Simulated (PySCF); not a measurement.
# Solver options tried on BiFO

Do solver options change the result for BiFO, or only the number of cycles?

Computed with PySCF 2.14.0. Level: each script names its method and basis.

1 further run of the same task is left out (it didn't finish).

**1. Starting geometry**

BiFO: 3 atoms, charge 0, spin multiplicity 1.

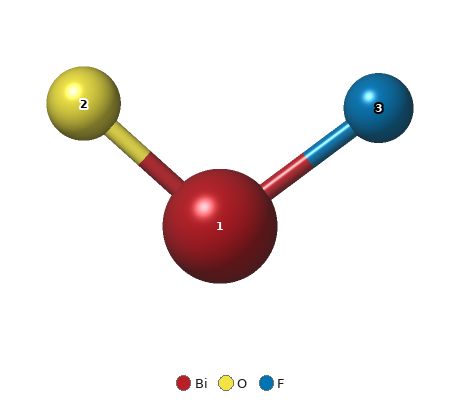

The starting geometry (bismuth red, oxygen yellow, fluorine blue); atoms are numbered from 1 in the order of the file.

Geometry (Å):

```mol
BiFO
  3D, bonds by distance, orders not assigned

  3  2  0  0  0  0  0  0  0  0999 V2000
   -0.0280    0.0000   -0.1802 Bi  0  0
   -1.5187    0.0000    1.0513 O   0  0
    1.5868    0.0000    1.1333 F   0  0
  1  2  8  0
  1  3  8  0
M  END
```

**2. Base script**

input.py reads:

```python
from pyscf import gto, dft

mol = gto.M(
    atom='Bi -0.028 0 -0.1802; O -1.5187 0 1.0513; F 1.5868 0 1.1333',
    basis='crenbl',
    ecp={'Bi': 'crenbl', 'O': 'crenbl', 'F': 'crenbl'},
    charge=0,
    spin=0,
    verbose=4,
)
mf = dft.RKS(mol, xc='lc_wpbe')
mf.kernel()
mf.mulliken_pop()
mf.dip_moment()
print('orbital energies (hartree):', mf.mo_energy[..., max(0, mol.nelec[1]-3):mol.nelec[0]+3].round(4))
```

The run is started by

```
$ python input.py
```

The log of this run is left out.

In short: E(SCF) = -112.341691 Eh, 12 cycles, μ = 5.90 D.

**3. Damping 0.5**

Edit 1 changes damping: none → 0.5.

input.py: that of step 2 with these lines changed.

```diff
@@ -11,2 +11,4 @@
 mf = dft.RKS(mol, xc='lc_wpbe')
+mf.damp = 0.5
+mf.diis_start_cycle = 8
 mf.kernel()
```

The run is started by

```
$ python input.py
```

Log:

```text
PySCF version 2.14.0

[INPUT] verbose = 4
[INPUT] num. atoms = 3
[INPUT] num. electrons = 28
[INPUT] charge = 0
[INPUT] spin (= nelec alpha-beta = 2S) = 0
[INPUT] symmetry False subgroup None
[INPUT] Mole.unit = angstrom
[INPUT] Symbol           X                Y                Z      unit          X                Y                Z       unit  Magmom
[INPUT]  1 Bi    -0.028000000000   0.000000000000  -0.180200000000 AA   -0.052912331488   0.000000000000  -0.340528647647 Bohr   0.0
[INPUT]  2 O     -1.518700000000   0.000000000000   1.051300000000 AA   -2.869927065377   0.000000000000   1.986669074755 Bohr   0.0
[INPUT]  3 F      1.586800000000   0.000000000000   1.133300000000 AA    2.998617414460   0.000000000000   2.141626616970 Bohr   0.0

nuclear repulsion = 58.4784677225023
number of shells = 26
number of NR pGTOs = 64
number of NR cGTOs = 64
basis = crenbl
ecp = {'Bi': 'crenbl', 'O': 'crenbl', 'F': 'crenbl'}

******** <class 'pyscf.dft.rks.RKS'> ********
method = RKS
initial guess = minao
damping factor = 0.5
level_shift factor = 0
DIIS = <class 'pyscf.scf.diis.CDIIS'>
diis_start_cycle = 8
diis_space = 8
diis_damp = 0
SCF conv_tol = 1e-09
SCF conv_tol_grad = None
SCF max_cycles = 50
direct_scf = True
direct_scf_tol = 1e-13
XC library pyscf.dft.libxc version 7.0.0
    S. Lehtola, C. Steigemann, M. J.T. Oliveira, and M. A.L. Marques.,  SoftwareX 7, 1–5 (2018)
XC functionals = lc_wpbe
    O. A. Vydrov and G. E. Scuseria.,  J. Chem. Phys. 125, 234109 (2006)
radial grids:
    Treutler-Ahlrichs [JCP 102, 346 (1995); DOI:10.1063/1.469408] (M4) radial grids

becke partition: Becke, JCP 88, 2547 (1988); DOI:10.1063/1.454033
pruning grids: <function nwchem_prune>
grids dens level: 3
symmetrized grids: False
atomic radii adjust function: <function treutler_atomic_radii_adjust>
small_rho_cutoff = 0
Set gradient conv threshold to 3.16228e-05
Initial guess from minao.
tot grids = 51792
init E= -96.6748885096262
  HOMO = -0.791547722070748  LUMO = -0.589945603656723  gap/eV = 5.48587
cycle= 1 E= -111.961001346442  delta_E= -15.3  |g|= 1.53  |ddm|= 3.24
  HOMO = -0.466203329571087  LUMO = -0.264477257862572  gap/eV = 5.48925
cycle= 2 E= -112.258056549761  delta_E= -0.297  |g|= 0.671  |ddm|= 1.55
  HOMO = -0.462165316942001  LUMO = -0.151430392900329  gap/eV = 8.45553
cycle= 3 E= -112.317305714037  delta_E= -0.0592  |g|= 0.335  |ddm|= 0.813
  HOMO = -0.381438730181287  LUMO = -0.0923389872359019  gap/eV = 7.86680
cycle= 4 E= -112.334252748969  delta_E= -0.0169  |g|= 0.196  |ddm|= 0.318
  HOMO = -0.401900939141464  LUMO = -0.0754243896257216  gap/eV = 8.88388
cycle= 5 E= -112.339302527308  delta_E= -0.00505  |g|= 0.102  |ddm|= 0.19
  HOMO = -0.380759361107371  LUMO = -0.0631278677356675  gap/eV = 8.64319
cycle= 6 E= -112.340955908355  delta_E= -0.00165  |g|= 0.0604  |ddm|= 0.0942
  HOMO = -0.389368855090965  LUMO = -0.0604624007283396  gap/eV = 8.95000
cycle= 7 E= -112.34145707145  delta_E= -0.000501  |g|= 0.0303  |ddm|= 0.0533
  HOMO = -0.378306795556193  LUMO = -0.0551218985383659  gap/eV = 8.79431
cycle= 8 E= -112.340942327039  delta_E= 0.000515  |g|= 0.0624  |ddm|= 0.0581
  HOMO = -0.400071557032522  LUMO = -0.0590599716770446  gap/eV = 9.27940
cycle= 9 E= -112.338645515745  delta_E= 0.0023  |g|= 0.127  |ddm|= 0.0992
  HOMO = -0.386452211779313  LUMO = -0.0567970569760026  gap/eV = 8.97037
cycle= 10 E= -112.341690250712  delta_E= -0.00304  |g|= 0.000903  |ddm|= 0.0663
  HOMO = -0.386498211542415  LUMO = -0.0568050810586986  gap/eV = 8.97141
cycle= 11 E= -112.341691274143  delta_E= -1.02e-06  |g|= 0.000443  |ddm|= 0.00287
  HOMO = -0.386592332349559  LUMO = -0.0568116547887698  gap/eV = 8.97379
cycle= 12 E= -112.341691444522  delta_E= -1.7e-07  |g|= 0.000222  |ddm|= 0.00112
  HOMO = -0.38658936085936  LUMO = -0.0568097513184456  gap/eV = 8.97376
cycle= 13 E= -112.341691468805  delta_E= -2.43e-08  |g|= 9.2e-05  |ddm|= 0.000293
  HOMO = -0.386587552409446  LUMO = -0.0568055240726189  gap/eV = 8.97383
cycle= 14 E= -112.34169147839  delta_E= -9.58e-09  |g|= 2.4e-05  |ddm|= 0.000256
  HOMO = -0.386589793486799  LUMO = -0.0568047256328996  gap/eV = 8.97391
cycle= 15 E= -112.34169147913  delta_E= -7.4e-10  |g|= 1.46e-05  |ddm|= 6.82e-05
  HOMO = -0.386594578600822  LUMO = -0.0568049574531633  gap/eV = 8.97403
Extra cycle  E= -112.341691479162  delta_E= -3.24e-11  |g|= 2.23e-05  |ddm|= 3.25e-05
converged SCF energy = -112.341691479162
 ** Mulliken pop  **
pop of  0 Bi 6s          -0.63128
pop of  0 Bi 7s           1.45053
pop of  0 Bi 8s           1.09412
pop of  0 Bi 6px         -0.03403
pop of  0 Bi 6py         -0.02119
pop of  0 Bi 6pz         -0.04315
pop of  0 Bi 7px          0.45474
pop of  0 Bi 7py          0.29832
pop of  0 Bi 7pz          0.57860
pop of  0 Bi 8px          0.11246
pop of  0 Bi 8py          0.24006
pop of  0 Bi 8pz          0.21549
pop of  0 Bi 5dxy         1.12831
pop of  0 Bi 5dyz         1.12519
pop of  0 Bi 5dz^2        1.12980
pop of  0 Bi 5dxz         1.13762
pop of  0 Bi 5dx2-y2      1.13097
pop of  0 Bi 6dxy         0.79036
pop of  0 Bi 6dyz         0.79041
pop of  0 Bi 6dz^2        0.78737
pop of  0 Bi 6dxz         0.78425
pop of  0 Bi 6dx2-y2      0.79018
pop of  0 Bi 7dxy         0.12102
pop of  0 Bi 7dyz         0.10200
pop of  0 Bi 7dz^2        0.12034
pop of  0 Bi 7dxz         0.14930
pop of  0 Bi 7dx2-y2      0.12690
pop of  0 Bi 8dxy         0.05222
pop of  0 Bi 8dyz         0.01724
pop of  0 Bi 8dz^2        0.05097
pop of  0 Bi 8dxz         0.01755
pop of  0 Bi 8dx2-y2      0.02302
pop of  1 O 2s           -0.05721
pop of  1 O 3s            0.98790
pop of  1 O 4s            0.50167
pop of  1 O 5s            0.44586
pop of  1 O 2px           0.02716
pop of  1 O 2py           0.02508
pop of  1 O 2pz           0.02892
pop of  1 O 3px           0.28598
pop of  1 O 3py           0.26458
pop of  1 O 3pz           0.30380
pop of  1 O 4px           0.70377
pop of  1 O 4py           0.64350
pop of  1 O 4pz           0.73659
pop of  1 O 5px           0.48581
pop of  1 O 5py           0.53773
pop of  1 O 5pz           0.53311
pop of  2 F 2s           -0.05682
pop of  2 F 3s            0.97166
pop of  2 F 4s            0.48930
pop of  2 F 5s            0.55435
pop of  2 F 2px           0.03496
pop of  2 F 2py           0.03642
pop of  2 F 2pz           0.03577
pop of  2 F 3px           0.35679
pop of  2 F 3py           0.37250
pop of  2 F 3pz           0.36533
pop of  2 F 4px           0.81309
pop of  2 F 4py           0.83312
pop of  2 F 4pz           0.82505
pop of  2 F 5px           0.57892
pop of  2 F 5py           0.64314
pop of  2 F 5pz           0.60250
 ** Mulliken atomic charges  **
charge of    0Bi =      0.91032
charge of    1O =     -0.45424
charge of    2F =     -0.45608
Dipole moment(X, Y, Z, Debye):  1.01012,  0.00000, -5.81083
orbital energies (hartree): [-0.4063 -0.4061 -0.3866 -0.0568  0.0192  0.0576]
```

Run time: 5.9 s. Hardware: 1 thread, shared host.

Outcome: E(SCF) = -112.341691 Eh (no change), 15 cycles, μ = 5.90 D.

The script also starts DIIS later, which adds to the count of cycles.

**4. Smearing width 0.05 hartree**

Edit 2 changes smearing width: none → 0.05 hartree.

input.py: that of step 2 with these lines changed.

```diff
@@ -1,2 +1,2 @@
-from pyscf import gto, dft
+from pyscf import gto, dft, scf
 
@@ -11,2 +11,3 @@
 mf = dft.RKS(mol, xc='lc_wpbe')
+mf = scf.addons.smearing_(mf, sigma=0.05, method='fermi')
 mf.kernel()
```

The run is started by

```
$ python input.py
```

Log:

```text
PySCF version 2.14.0

[INPUT] verbose = 4
[INPUT] num. atoms = 3
[INPUT] num. electrons = 28
[INPUT] charge = 0
[INPUT] spin (= nelec alpha-beta = 2S) = 0
[INPUT] symmetry False subgroup None
[INPUT] Mole.unit = angstrom
[INPUT] Symbol           X                Y                Z      unit          X                Y                Z       unit  Magmom
[INPUT]  1 Bi    -0.028000000000   0.000000000000  -0.180200000000 AA   -0.052912331488   0.000000000000  -0.340528647647 Bohr   0.0
[INPUT]  2 O     -1.518700000000   0.000000000000   1.051300000000 AA   -2.869927065377   0.000000000000   1.986669074755 Bohr   0.0
[INPUT]  3 F      1.586800000000   0.000000000000   1.133300000000 AA    2.998617414460   0.000000000000   2.141626616970 Bohr   0.0

nuclear repulsion = 58.4784677225023
number of shells = 26
number of NR pGTOs = 64
number of NR cGTOs = 64
basis = crenbl
ecp = {'Bi': 'crenbl', 'O': 'crenbl', 'F': 'crenbl'}

******** <class 'pyscf.scf.smearing.SmearingRKS'> ********
method = SmearingRKS
initial guess = minao
damping factor = 0
level_shift factor = 0
DIIS = <class 'pyscf.scf.diis.CDIIS'>
diis_start_cycle = 1
diis_space = 8
diis_damp = 0
SCF conv_tol = 1e-09
SCF conv_tol_grad = None
SCF max_cycles = 50
direct_scf = True
direct_scf_tol = 1e-13
XC library pyscf.dft.libxc version 7.0.0
    S. Lehtola, C. Steigemann, M. J.T. Oliveira, and M. A.L. Marques.,  SoftwareX 7, 1–5 (2018)
XC functionals = lc_wpbe
    O. A. Vydrov and G. E. Scuseria.,  J. Chem. Phys. 125, 234109 (2006)
radial grids:
    Treutler-Ahlrichs [JCP 102, 346 (1995); DOI:10.1063/1.469408] (M4) radial grids

becke partition: Becke, JCP 88, 2547 (1988); DOI:10.1063/1.454033
pruning grids: <function nwchem_prune>
grids dens level: 3
symmetrized grids: False
atomic radii adjust function: <function treutler_atomic_radii_adjust>
small_rho_cutoff = 0
Set gradient conv threshold to 3.16228e-05
Initial guess from minao.
tot grids = 51792
init E= -96.6748885096262
    sigma = 0.05  Optimized mu = -0.67122759128  entropy = 2.87719857173
    Total E(T) = -111.849176826537  Free energy = -111.993036755123  E0 = -111.92110679083
cycle= 1 E= -111.849176826537  delta_E= -15.2  |g|= 1.29  |ddm|= 3.15
    sigma = 0.05  Optimized mu = -0.0974970397006  entropy = 2.99952466343
    Total E(T) = -112.00677869062  Free energy = -112.156754923791  E0 = -112.081766807206
cycle= 2 E= -112.00677869062  delta_E= -0.158  |g|= 0.856  |ddm|= 2.96
    sigma = 0.05  Optimized mu = -0.239882755767  entropy = 1.03389971477
    Total E(T) = -112.200070482695  Free energy = -112.251765468434  E0 = -112.225917975565
cycle= 3 E= -112.200070482695  delta_E= -0.193  |g|= 0.647  |ddm|= 0.753
    sigma = 0.05  Optimized mu = -0.209678525391  entropy = 1.55045255163
    Total E(T) = -112.276215041918  Free energy = -112.3537376695  E0 = -112.314976355709
cycle= 4 E= -112.276215041918  delta_E= -0.0761  |g|= 0.0957  |ddm|= 0.379
    sigma = 0.05  Optimized mu = -0.211942578463  entropy = 1.48802229797
    Total E(T) = -112.280992968392  Free energy = -112.355394083291  E0 = -112.318193525841
cycle= 5 E= -112.280992968392  delta_E= -0.00478  |g|= 0.0499  |ddm|= 0.0661
    sigma = 0.05  Optimized mu = -0.209373852467  entropy = 1.44691804294
    Total E(T) = -112.28379834446  Free energy = -112.356144246607  E0 = -112.319971295534
cycle= 6 E= -112.28379834446  delta_E= -0.00281  |g|= 0.0114  |ddm|= 0.0536
    sigma = 0.05  Optimized mu = -0.21000157689  entropy = 1.41161561562
    Total E(T) = -112.285614641186  Free energy = -112.356195421966  E0 = -112.320905031576
cycle= 7 E= -112.285614641186  delta_E= -0.00182  |g|= 0.00137  |ddm|= 0.0164
    sigma = 0.05  Optimized mu = -0.210145331538  entropy = 1.40675689518
    Total E(T) = -112.28586148931  Free energy = -112.356199334069  E0 = -112.32103041169
cycle= 8 E= -112.28586148931  delta_E= -0.000247  |g|= 0.00038  |ddm|= 0.00483
    sigma = 0.05  Optimized mu = -0.210154437754  entropy = 1.4059884227
    Total E(T) = -112.285900811555  Free energy = -112.35620023269  E0 = -112.321050522123
cycle= 9 E= -112.285900811555  delta_E= -3.93e-05  |g|= 0.000205  |ddm|= 0.0024
    sigma = 0.05  Optimized mu = -0.210159781969  entropy = 1.40600599038
    Total E(T) = -112.285900045755  Free energy = -112.356200345274  E0 = -112.321050195515
cycle= 10 E= -112.285900045755  delta_E= 7.66e-07  |g|= 5.74e-05  |ddm|= 0.000918
    sigma = 0.05  Optimized mu = -0.210161467943  entropy = 1.40588628126
    Total E(T) = -112.285906053048  Free energy = -112.356200367111  E0 = -112.321053210079
cycle= 11 E= -112.285906053048  delta_E= -6.01e-06  |g|= 2.46e-05  |ddm|= 0.000199
    sigma = 0.05  Optimized mu = -0.210160597951  entropy = 1.4058656854
    Total E(T) = -112.285907083506  Free energy = -112.356200367776  E0 = -112.321053725641
cycle= 12 E= -112.285907083506  delta_E= -1.03e-06  |g|= 6.44e-06  |ddm|= 6.39e-05
    sigma = 0.05  Optimized mu = -0.210160992801  entropy = 1.40584956695
    Total E(T) = -112.285907889532  Free energy = -112.35620036788  E0 = -112.321054128706
cycle= 13 E= -112.285907889532  delta_E= -8.06e-07  |g|= 1.67e-06  |ddm|= 3.19e-05
    sigma = 0.05  Optimized mu = -0.210161142255  entropy = 1.40585290794
    Total E(T) = -112.285907722488  Free energy = -112.356200367884  E0 = -112.321054045186
cycle= 14 E= -112.285907722488  delta_E= 1.67e-07  |g|= 5.35e-07  |ddm|= 7.39e-06
    sigma = 0.05  Optimized mu = -0.210161164888  entropy = 1.40585205266
    Total E(T) = -112.285907765252  Free energy = -112.356200367885  E0 = -112.321054066568
cycle= 15 E= -112.285907765252  delta_E= -4.28e-08  |g|= 3.02e-07  |ddm|= 1.05e-06
    sigma = 0.05  Optimized mu = -0.210161174986  entropy = 1.40585227103
    Total E(T) = -112.285907754333  Free energy = -112.356200367885  E0 = -112.321054061109
cycle= 16 E= -112.285907754333  delta_E= 1.09e-08  |g|= 6.05e-08  |ddm|= 6.14e-07
    sigma = 0.05  Optimized mu = -0.210161177608  entropy = 1.40585213291
    Total E(T) = -112.285907761239  Free energy = -112.356200367885  E0 = -112.321054064562
cycle= 17 E= -112.285907761239  delta_E= -6.91e-09  |g|= 1.8e-08  |ddm|= 1.07e-07
    sigma = 0.05  Optimized mu = -0.210161176648  entropy = 1.40585211421
    Total E(T) = -112.285907762174  Free energy = -112.356200367885  E0 = -112.32105406503
cycle= 18 E= -112.285907762174  delta_E= -9.35e-10  |g|= 7.94e-09  |ddm|= 2.31e-08
    sigma = 0.05  Optimized mu = -0.210161175163  entropy = 1.40585211021
    Total E(T) = -112.285907762374  Free energy = -112.356200367884  E0 = -112.321054065129
Extra cycle  E= -112.285907762374  delta_E= -2e-10  |g|= 1.39e-08  |ddm|= 2.45e-08
converged SCF energy = -112.285907762374
 ** Mulliken pop  **
pop of  0 Bi 6s          -0.63176
pop of  0 Bi 7s           1.45109
pop of  0 Bi 8s           1.09477
pop of  0 Bi 6px         -0.03340
pop of  0 Bi 6py         -0.02267
pop of  0 Bi 6pz         -0.04173
pop of  0 Bi 7px          0.44662
pop of  0 Bi 7py          0.31452
pop of  0 Bi 7pz          0.56000
pop of  0 Bi 8px          0.11577
pop of  0 Bi 8py          0.27015
pop of  0 Bi 8pz          0.21490
pop of  0 Bi 5dxy         1.12833
pop of  0 Bi 5dyz         1.12560
pop of  0 Bi 5dz^2        1.12964
pop of  0 Bi 5dxz         1.13769
pop of  0 Bi 5dx2-y2      1.13094
pop of  0 Bi 6dxy         0.79030
pop of  0 Bi 6dyz         0.79033
pop of  0 Bi 6dz^2        0.78761
pop of  0 Bi 6dxz         0.78463
pop of  0 Bi 6dx2-y2      0.79011
pop of  0 Bi 7dxy         0.11954
pop of  0 Bi 7dyz         0.10258
pop of  0 Bi 7dz^2        0.11963
pop of  0 Bi 7dxz         0.14900
pop of  0 Bi 7dx2-y2      0.12589
pop of  0 Bi 8dxy         0.05092
pop of  0 Bi 8dyz         0.02301
pop of  0 Bi 8dz^2        0.05093
pop of  0 Bi 8dxz         0.01884
pop of  0 Bi 8dx2-y2      0.02364
pop of  1 O 2s           -0.05726
pop of  1 O 3s            0.98791
pop of  1 O 4s            0.50602
pop of  1 O 5s            0.44152
pop of  1 O 2px           0.02698
pop of  1 O 2py           0.02578
pop of  1 O 2pz           0.02847
pop of  1 O 3px           0.28396
pop of  1 O 3py           0.27164
pop of  1 O 3pz           0.29904
pop of  1 O 4px           0.69887
pop of  1 O 4py           0.65818
pop of  1 O 4pz           0.72548
pop of  1 O 5px           0.47907
pop of  1 O 5py           0.54290
pop of  1 O 5pz           0.52151
pop of  2 F 2s           -0.05689
pop of  2 F 3s            0.97267
pop of  2 F 4s            0.49093
pop of  2 F 5s            0.55176
pop of  2 F 2px           0.03489
pop of  2 F 2py           0.03648
pop of  2 F 2pz           0.03574
pop of  2 F 3px           0.35610
pop of  2 F 3py           0.37293
pop of  2 F 3pz           0.36492
pop of  2 F 4px           0.81150
pop of  2 F 4py           0.83385
pop of  2 F 4pz           0.82404
pop of  2 F 5px           0.57567
pop of  2 F 5py           0.63929
pop of  2 F 5pz           0.59867
 ** Mulliken atomic charges  **
charge of    0Bi =      0.88258
charge of    1O =     -0.44004
charge of    2F =     -0.44254
Dipole moment(X, Y, Z, Debye):  0.88185,  0.00000, -5.45578
orbital energies (hartree): [-0.4087 -0.4075 -0.3857 -0.07    0.0161  0.0558]
```

Wall time 8.6 s (1 thread, shared host).

This run: E(SCF) = -112.285908 Eh (+1.5180 eV from the base), μ = 5.53 D.

The energy is that at the smeared occupations, without the entropy term.

(Part 1 of 2 ends here.)
